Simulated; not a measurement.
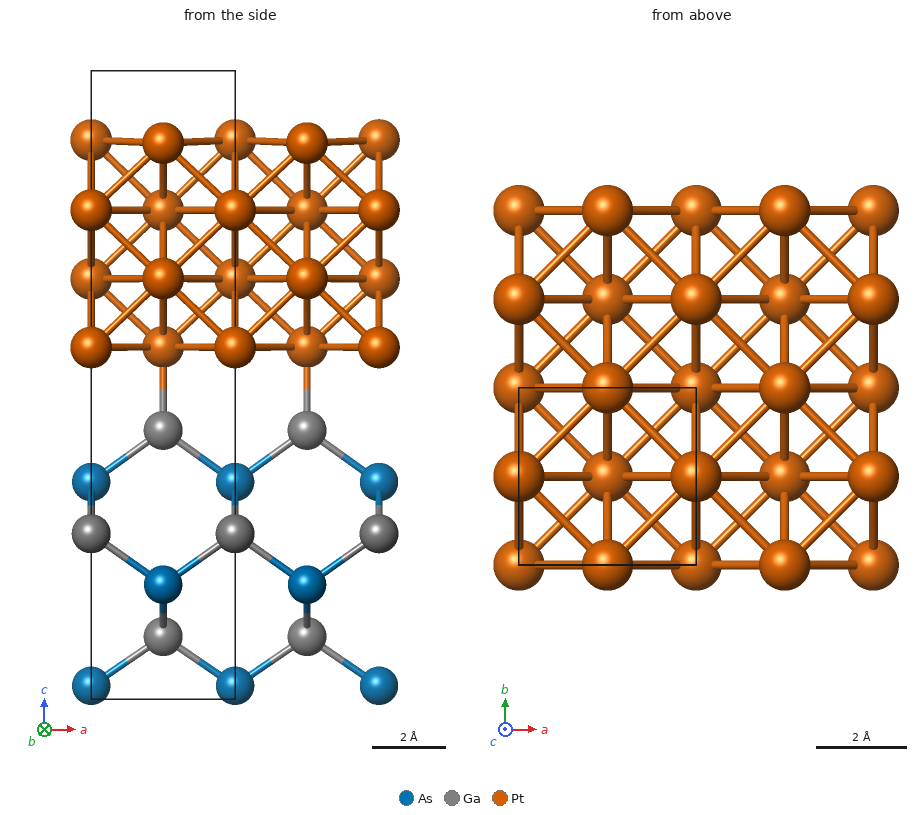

A ball-and-stick picture of a periodic stack of two materials, seen from the side and from above; the box is the simulation cell in a reduced setting, and 2×2 cells are drawn in the plane (a layer on the cell's face shows at both ends).

Describe the two parts of the stack.

Answer. GaAs (1 0 0) (F-43m, 6 atoms) and Pt (1 0 0) (Fm-3m, 8 atoms).

Give the in-plane cell and the period of the stack.

Answer. The in-plane vectors are 3.96 and 3.96 Å long, those of GaAs, to which Pt is strained; the stack repeats after 17.3 Å.

The atoms and the stacking vector were relaxed with DFT LDA, scalar-relativistic, plane waves, PAW, the in-plane cell held. The two parents, named as they started, are listed structures, not always the stable forms, and thin layers can change their stacking on relaxation.

Cost: the LDA cell relaxation behind this (14 atoms in its input) took 15 min (wall time) on 4 threads of Arm Neoverse N1, with a peak memory of 1.9 GiB. The host was shared with other jobs. The program was a development build.
